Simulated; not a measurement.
# C22H26O4: single points with varied inputs, part 2 of 2

Gaussian basis; the settings change from run to run. The steps go on from the part before.

## (4) B97/def2-SVP

Options: density fitting with def2-universal-jkfit.

in.yaml

```yaml
crystal:
  periodic: [false, false, false]
  atoms:
    - {symbol: C, position_ang: [2.199422, -3.917297, 1.073198]}
    - {symbol: C, position_ang: [1.055452, -2.940550, 1.313324]}
    - {symbol: C, position_ang: [0.915612, -1.860767, 0.221926]}
    - {symbol: C, position_ang: [-0.326294, -0.992031, 0.492520]}
    - {symbol: C, position_ang: [-0.755619, -0.033847, -0.640769]}
    - {symbol: C, position_ang: [0.094015, 1.240384, -0.743077]}
    - {symbol: C, position_ang: [-2.225967, 0.311005, -0.489329]}
    - {symbol: C, position_ang: [-2.685254, 1.064412, 0.603953]}
    - {symbol: C, position_ang: [-4.040029, 1.359358, 0.757619]}
    - {symbol: C, position_ang: [-4.957337, 0.903866, -0.191402]}
    - {symbol: O, position_ang: [-6.279479, 1.289224, -0.011781]}
    - {symbol: C, position_ang: [-7.296515, 0.383649, -0.153591]}
    - {symbol: C, position_ang: [-8.612366, 1.071885, 0.066089]}
    - {symbol: O, position_ang: [-7.134783, -0.777750, -0.416780]}
    - {symbol: C, position_ang: [-4.531986, 0.160453, -1.293527]}
    - {symbol: C, position_ang: [-3.171807, -0.129292, -1.426725]}
    - {symbol: C, position_ang: [2.195909, -1.065165, 0.071418]}
    - {symbol: C, position_ang: [2.948123, -1.118690, -1.110290]}
    - {symbol: C, position_ang: [4.120619, -0.373447, -1.257654]}
    - {symbol: C, position_ang: [4.557951, 0.430509, -0.205849]}
    - {symbol: O, position_ang: [5.758867, 1.102404, -0.385850]}
    - {symbol: C, position_ang: [5.852633, 2.436656, -0.086918]}
    - {symbol: C, position_ang: [7.254755, 2.908707, -0.339266]}
    - {symbol: O, position_ang: [4.936440, 3.101173, 0.316365]}
    - {symbol: C, position_ang: [3.842291, 0.488175, 0.993829]}
    - {symbol: C, position_ang: [2.672216, -0.259643, 1.119723]}
    - {symbol: H, position_ang: [3.174477, -3.404752, 1.070790]}
    - {symbol: H, position_ang: [2.229508, -4.694706, 1.852370]}
    - {symbol: H, position_ang: [2.090715, -4.424705, 0.099742]}
    - {symbol: H, position_ang: [1.182829, -2.444499, 2.293646]}
    - {symbol: H, position_ang: [0.099693, -3.490844, 1.377037]}
    - {symbol: H, position_ang: [0.744418, -2.386054, -0.737984]}
    - {symbol: H, position_ang: [-1.165902, -1.680968, 0.690948]}
    - {symbol: H, position_ang: [-0.183870, -0.417449, 1.427558]}
    - {symbol: H, position_ang: [-0.655695, -0.589244, -1.592707]}
    - {symbol: H, position_ang: [-0.308414, 1.907110, -1.521945]}
    - {symbol: H, position_ang: [1.142262, 1.020574, -0.987727]}
    - {symbol: H, position_ang: [0.089513, 1.796820, 0.208756]}
    - {symbol: H, position_ang: [-1.975228, 1.428862, 1.352975]}
    - {symbol: H, position_ang: [-4.402847, 1.946643, 1.605005]}
    - {symbol: H, position_ang: [-8.758956, 1.835587, -0.712991]}
    - {symbol: H, position_ang: [-8.612023, 1.595806, 1.033172]}
    - {symbol: H, position_ang: [-9.423673, 0.335961, 0.028084]}
    - {symbol: H, position_ang: [-5.252061, -0.193918, -2.031959]}
    - {symbol: H, position_ang: [-2.836373, -0.716132, -2.288409]}
    - {symbol: H, position_ang: [2.602918, -1.747315, -1.937764]}
    - {symbol: H, position_ang: [4.706884, -0.407450, -2.179336]}
    - {symbol: H, position_ang: [7.564789, 2.651243, -1.362492]}
    - {symbol: H, position_ang: [7.943092, 2.389636, 0.345205]}
    - {symbol: H, position_ang: [7.313289, 3.991501, -0.180038]}
    - {symbol: H, position_ang: [4.192551, 1.118214, 1.812654]}
    - {symbol: H, position_ang: [2.111263, -0.203321, 2.058243]}
basis:
  gaussian: {orbitals: def2-SVP, fitting: {mean_field: def2-universal-jkfit}}
hamiltonian: {xc: {name: B97}}
output: {forces: true}
```

The run is started by

```
$ dft run in.yaml --threads 2 --pin off --events-out ev --progress --plain --max-ram 32768MiB --backend cuda --devices 0, --max-vram 18GiB
```

The log of the run:

```text
Functional definition: B97
  name "B97"
  cite "Becke, J. Chem. Phys. 107, 8554 (1997) doi:10.1063/1.475007"
  parameter cx = 0.1943
  parameter cx0 = 0.8094
  parameter cx1 = 0.5073
  parameter cx2 = 0.7481
  parameter css0 = 0.1737
  parameter css1 = 2.3487
  parameter css2 = -2.4868
  parameter cos0 = 0.9454
  parameter cos1 = 0.7471
  parameter cos2 = -4.5961
  exchange = spin_sum(e_x_unif_s*poly(b97_u_x, cx0, cx1, cx2)) + cx*exact_x
  correlation = spin_sum(e_c_pw_same_spin*poly(b97_u_same, css0, css1, css2))
      + integral(e_c_pw_opposite_spin*poly(b97_u_opposite, cos0, cos1, cos2))
2426 factors; integrals over basis functions are off by at most 2.4e-1 eV
mean field evaluation 1: about -31363.3057 eV, gradient 1.1e2 eV
mean field evaluation 2: about -31342.3393 eV, gradient 1.5e2 eV
mean field evaluation 4: about -31393.9500 eV, gradient 8.4e0 eV
mean field evaluation 8: about -31394.0881 eV, gradient 3.4e-1 eV
mean field evaluation 16: about -31394.0884 eV, gradient 2.6e-4 eV
mean field -31394.08840863 eV, -1153.7114693398 hartree, gradient 3.8e-5 eV, S^2 0.000000; 0 other end points of the search recorded, 0 dependent functions left out
the calculation of the forces begins
reference -31394.08846284 eV, -1153.7114713320 hartree; 95, 95 occupied and 399, 399 virtual orbitals, 2426 factors
Total energy: -31394.08846284 eV, -1153.7114713320 hartree
Atom 0 at     2.199422    -3.917297     1.073198 Å, force     0.105084    -0.135219     0.008586 eV/Å
Atom 1 at     1.055452    -2.940550     1.313324 Å, force    -0.099708    -0.028547     0.112494 eV/Å
Atom 2 at     0.915612    -1.860767     0.221926 Å, force    -0.048596    -0.075801    -0.087241 eV/Å
Atom 3 at    -0.326294    -0.992031     0.492520 Å, force    -0.076274    -0.026717     0.107201 eV/Å
Atom 4 at    -0.755619    -0.033847    -0.640769 Å, force    -0.006643    -0.069008    -0.102314 eV/Å
Atom 5 at     0.094015     1.240384    -0.743077 Å, force     0.095452     0.139791    -0.050381 eV/Å
Atom 6 at    -2.225967     0.311005    -0.489329 Å, force    -0.055346     0.012952    -0.007263 eV/Å
Atom 7 at    -2.685254     1.064412     0.603953 Å, force     0.043219     0.057185     0.093362 eV/Å
Atom 8 at    -4.040029     1.359358     0.757619 Å, force    -0.015881     0.062310     0.101324 eV/Å
Atom 9 at    -4.957337     0.903866    -0.191402 Å, force    -0.156998     0.089897     0.018548 eV/Å
Atom 10 at    -6.279479     1.289224    -0.011781 Å, force    -0.049546    -0.139118    -0.046130 eV/Å
Atom 11 at    -7.296515     0.383649    -0.153591 Å, force     0.239047    -0.030767     0.013815 eV/Å
Atom 12 at    -8.612366     1.071885     0.066089 Å, force    -0.194915     0.065222     0.024973 eV/Å
Atom 13 at    -7.134783    -0.777750    -0.416780 Å, force    -0.057003     0.025166     0.012915 eV/Å
Atom 14 at    -4.531986     0.160453    -1.293527 Å, force    -0.047142    -0.032991    -0.097692 eV/Å
Atom 15 at    -3.171807    -0.129292    -1.426725 Å, force     0.034245    -0.062264    -0.107636 eV/Å
Atom 16 at     2.195909    -1.065165     0.071418 Å, force     0.073151     0.019044    -0.007469 eV/Å
Atom 17 at     2.948123    -1.118690    -1.110290 Å, force    -0.028579    -0.071428    -0.101949 eV/Å
Atom 18 at     4.120619    -0.373447    -1.257654 Å, force     0.057852    -0.013751    -0.105750 eV/Å
Atom 19 at     4.557951     0.430509    -0.205849 Å, force     0.172186     0.039393    -0.031456 eV/Å
Atom 20 at     5.758867     1.102404    -0.385850 Å, force    -0.057291     0.131003     0.065186 eV/Å
Atom 21 at     5.852633     2.436656    -0.086918 Å, force    -0.183598    -0.135792    -0.017182 eV/Å
Atom 22 at     7.254755     2.908707    -0.339266 Å, force     0.177174     0.094216    -0.021052 eV/Å
Atom 23 at     4.936440     3.101173     0.316365 Å, force     0.057770     0.017535    -0.014826 eV/Å
Atom 24 at     3.842291     0.488175     0.993829 Å, force     0.027418     0.032686     0.108983 eV/Å
Atom 25 at     2.672216    -0.259643     1.119723 Å, force    -0.026901     0.019312     0.114904 eV/Å
Atom 26 at     3.174477    -3.404752     1.070790 Å, force     0.040073    -0.010726     0.005975 eV/Å
Atom 27 at     2.229508    -4.694706     1.852370 Å, force     0.008612    -0.049674     0.041867 eV/Å
Atom 28 at     2.090715    -4.424705     0.099742 Å, force     0.004101    -0.040633    -0.034925 eV/Å
Atom 29 at     1.182829    -2.444499     2.293646 Å, force     0.000437    -0.022191     0.026025 eV/Å
Atom 30 at     0.099693    -3.490844     1.377037 Å, force    -0.016835    -0.032448     0.011443 eV/Å
Atom 31 at     0.744418    -2.386054    -0.737984 Å, force    -0.007745    -0.003610     0.016553 eV/Å
Atom 32 at    -1.165902    -1.680968     0.690948 Å, force    -0.009746    -0.003227     0.005087 eV/Å
Atom 33 at    -0.183870    -0.417449     1.427558 Å, force    -0.017144    -0.015533     0.004210 eV/Å
Atom 34 at    -0.655695    -0.589244    -1.592707 Å, force     0.003219     0.015138     0.001083 eV/Å
Atom 35 at    -0.308414     1.907110    -1.521945 Å, force    -0.003159     0.038952    -0.033319 eV/Å
Atom 36 at     1.142262     1.020574    -0.987727 Å, force    -0.002514     0.024932    -0.021585 eV/Å
Atom 37 at     0.089513     1.796820     0.208756 Å, force     0.010883     0.039580     0.012531 eV/Å
Atom 38 at    -1.975228     1.428862     1.352975 Å, force    -0.020605     0.008843     0.005236 eV/Å
Atom 39 at    -4.402847     1.946643     1.605005 Å, force     0.004249     0.005390     0.013482 eV/Å
Atom 40 at    -8.758956     1.835587    -0.712991 Å, force    -0.030458     0.040184    -0.046323 eV/Å
Atom 41 at    -8.612023     1.595806     1.033172 Å, force    -0.006930     0.015293     0.054574 eV/Å
Atom 42 at    -9.423673     0.335961     0.028084 Å, force    -0.049811    -0.022756    -0.002545 eV/Å
Atom 43 at    -5.252061    -0.193918    -2.031959 Å, force     0.017109    -0.007800    -0.011537 eV/Å
Atom 44 at    -2.836373    -0.716132    -2.288409 Å, force    -0.011498    -0.003032    -0.010124 eV/Å
Atom 45 at     2.602918    -1.747315    -1.937764 Å, force     0.014057     0.002715    -0.010077 eV/Å
Atom 46 at     4.706884    -0.407450    -2.179336 Å, force    -0.000054    -0.007660    -0.014087 eV/Å
Atom 47 at     7.564789     2.651243    -1.362492 Å, force     0.015359     0.002522    -0.059265 eV/Å
Atom 48 at     7.943092     2.389636     0.345205 Å, force     0.050888    -0.013799     0.042493 eV/Å
Atom 49 at     7.313289     3.991501    -0.180038 Å, force     0.018371     0.050511     0.005225 eV/Å
Atom 50 at     4.192551     1.118214     1.812654 Å, force    -0.013793    -0.008541     0.013534 eV/Å
Atom 51 at     2.111263    -0.203321     2.058243 Å, force     0.024755     0.013263     0.000521 eV/Å
Dipole moment:     0.302764     0.079315    -0.013300 e Å
```

It took 13 s on 1 × H100 (card shared with other runs) with 2 threads of AMD EPYC 7R13, shared host.

Largest force 0.241 eV/Å, dipole 1.50 D.

## (5) PBE0/aug-cc-pVDZ

Set apart from the defaults: multiplicity 3, density fitting with def2-universal-jkfit, D3(BJ) with three-body dispersion.

in.yaml, as its differences from that of step 4:

```diff
@@ -56,4 +56,5 @@
 basis:
-  gaussian: {orbitals: def2-SVP, fitting: {mean_field: def2-universal-jkfit}}
-hamiltonian: {xc: {name: B97}}
-output: {forces: true}
+  gaussian: {orbitals: aug-cc-pVDZ, fitting: {mean_field: def2-universal-jkfit}}
+magnetization: {spin_polarized: true, initial_magnetization: 2}
+hamiltonian: {xc: {name: PBE0}, dispersion: d3bjatm}
+scf: {omitted_lower_state_checks: [starts]}
```

The command is unchanged.

The log of the run:

```text
Functional definition: PBE0
  name "PBE0"
  cite "Adamo & Barone, J. Chem. Phys. 110, 6158 (1999) doi:10.1063/1.478522"
  cite "Perdew, Burke & Ernzerhof, Phys. Rev. Lett. 77, 3865 (1996) doi:10.1103/PhysRevLett.77.3865"
  parent pbe
  parameter a = 0.25
  parameter kappa = 0.804
  parameter beta = 0.06672455060314922
  exchange = (1 - a)*pbe_x(kappa = kappa, mu = beta*pi^2/3) + a*exact_x
  correlation = pbe_c(beta = beta)
these checks for a lower state are left out or cut short: starts
2426 factors; integrals over basis functions are off by at most 2.5e-1 eV
mean field evaluation 1: about -31343.7974 eV, gradient 9.6e1 eV
mean field evaluation 2: about -30847.6752 eV, gradient 2.4e2 eV
mean field evaluation 4: about -31379.3107 eV, gradient 4.2e1 eV
mean field evaluation 8: about -31387.5665 eV, gradient 1.5e1 eV
mean field evaluation 16: about -31390.7664 eV, gradient 3.0e-1 eV
mean field evaluation 32: about -31390.7807 eV, gradient 5.2e-3 eV
mean field -31390.78068624 eV, -1153.5899127839 hartree, gradient 9.3e-6 eV, S^2 2.047541; 0 other end points of the search recorded, 0 dependent functions left out
reference -31390.78084411 eV, -1153.5899185856 hartree; 96, 94 occupied and 736, 738 virtual orbitals, 2426 factors
Total energy: -31392.31520202 eV, -1153.6463051987 hartree
Checks for a lower state left out: starts
```

It took 27 s on 1 × H100 (card shared with other runs) with 2 threads of AMD EPYC 7R13, shared host; peak host memory 1.5 GiB.

⟨S²⟩ 2.048.

## (6) All runs side by side

```tsv
level	charge	multiplicity	geometry	functions	energy (eV)	time
SVWN5/6-31++G**	0	1	shaken	650	-31098.990	10 s
PBE0/aug-cc-pVDZ	0	1	shaken	832	-31394.709	16 s
B97/def2-SVP	0	1	relaxed	494	-31394.088	13 s
PBE0/aug-cc-pVDZ	0	3	relaxed	832	-31392.315	27 s
```

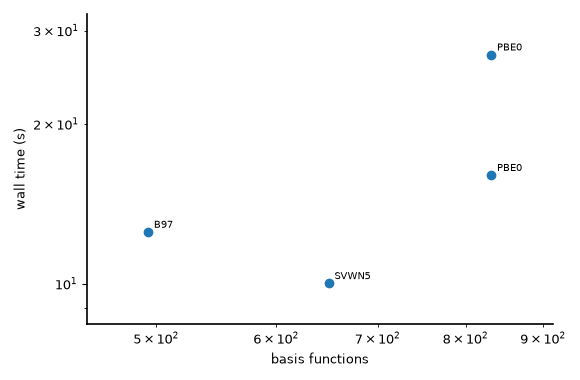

Wall time against the number of basis functions (shared host).

## (7) What came out

What follows sums up all 2 parts.

| quantity | value |
| --- | --- |
| runs | 4 |
| quickest | SVWN5/6-31++G**, 10 s |
| slowest | PBE0/aug-cc-pVDZ, 27 s |

The runs differ in state or geometry as well as level, so their energies can't be set against each other. Run time spans a factor of 3, from SVWN5/6-31++G** to PBE0/aug-cc-pVDZ. The jobs differ in tasks and options as well as level. At the r2SCAN-D4/def2-SVP geometry and in the same state, runs without warnings or point charges leave forces up to 0.24 eV/Å (B97/def2-SVP).
